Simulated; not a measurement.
Consider Sr2Ta2O7 (Cmcm).

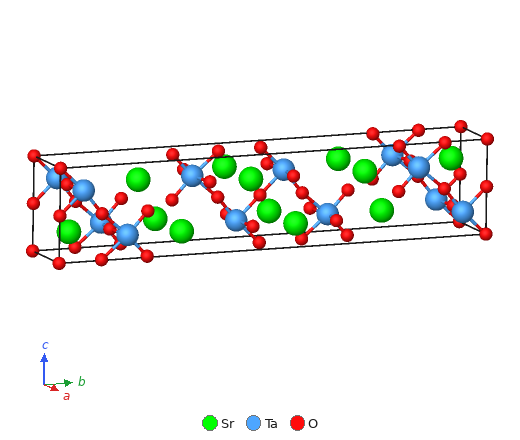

The structure (strontium green, tantalum blue, oxygen red). Some periodic images of atoms are drawn too.

```xyz
22
Lattice="1.9804 -13.6866 0.0000 1.9804 13.6866 0.0000 0.0000 0.0000 5.7114" Properties=species:S:1:pos:R:3 pbc="T T T"
Sr    1.9804    5.8496    4.2836
Sr    1.9804   -5.8496    1.4279
Sr    1.9804    1.4550    1.4279
Sr    1.9804   -1.4550    4.2836
Ta    1.9804   -9.3213    1.4279
Ta    1.9804    9.3213    4.2836
Ta    1.9804  -12.1835    4.2836
Ta    1.9804   12.1835    1.4279
O     0.0000    0.0000    0.0000
O     0.0000    0.0000    2.8557
O     1.9804   -1.2790    1.4279
O     1.9804    1.2790    4.2836
O     1.9804  -10.9738    0.0463
O     1.9804   10.9738    5.6651
O     1.9804   10.9738    2.9020
O     1.9804  -10.9738    2.8094
O     1.9804   -8.0435    2.7888
O     1.9804    8.0435    2.9226
O     1.9804    8.0435    5.6446
O     1.9804   -8.0435    0.0669
O     1.9804    4.0791    1.4279
O     1.9804   -4.0791    4.2836
```

The cell and positions are those that the Materials Project relaxed with its own functionals (PBE, PBE+U or r2SCAN), kept fixed. Spin-orbit coupling is left out unless a run names it. PAW set soft_2, made with PBE.

Gaps computed with an electronic-structure code without a self-energy: LDA 2.90 eV. The mean ε∞ by LDA perturbation theory is 4.52.

**Question.** What gap should G0W0 on LDA give (4×4×2 mesh, 924 empty bands, screening to 120 eV, default PAW files)?

About 4.58 eV: on its mesh the run moves the gap from 2.89 eV by +1.69 eV. One-shot corrections scale roughly with one over ε∞, here 0.22. Bands and cutoff are finite, so the gap is not at the basis limit. The miss can reach some tenths of an eV and take either sign; the mesh is an error of its own. The 4×4×2 mesh is coarse for this cell (its supercell is 11 Å along the shortest edge). The RPA ε∞ on it, from the LDA start, is 4.12, 4.46 and 4.70; such meshes misread the long-range screening, most where the gap is narrow. The many-body steps are scalar-relativistic: spin-orbit coupling is not in them.

Measured cost of the runs behind these results (LDA, Sr2Ta2O7, 22 atoms, cutoff 420 eV), all on 1 × NVIDIA GB200 (shared by up to 2 runs) with 24 threads of Arm Neoverse V2, shared host:

| run | k-mesh | empty bands | screening cutoff | frequencies | wall time |
| --- | --- | --- | --- | --- | --- |
| SCF and bands | 6×6×4 | – | – | – | 3.6 s |
| G0W0 | 4×4×2 | 924 | 120 eV | contour deformation | 65 s |
| dielectric response | 6×6×4 | – | – | – | 32 s |

[Paths, hosts, dates, memory and timing lines, banners, echoed tables and standing remarks are left out of the program output.]

[Logs are printed without paths, hosts, clocks, repeated set-up lines and the standing remarks that a program may print on its own settings, such as how far it seeks lower states.]

[Runs of the session that timed out or met a known fault of the program may be left out.]

[Cells called generated may have been cut or substituted from an entry of the Crystallography Open Database or the Materials Project.]

[Hosts, paths, dates, database ids (printed as entryN), source tags and the programs' standing remarks are cut or masked in the printed files.]
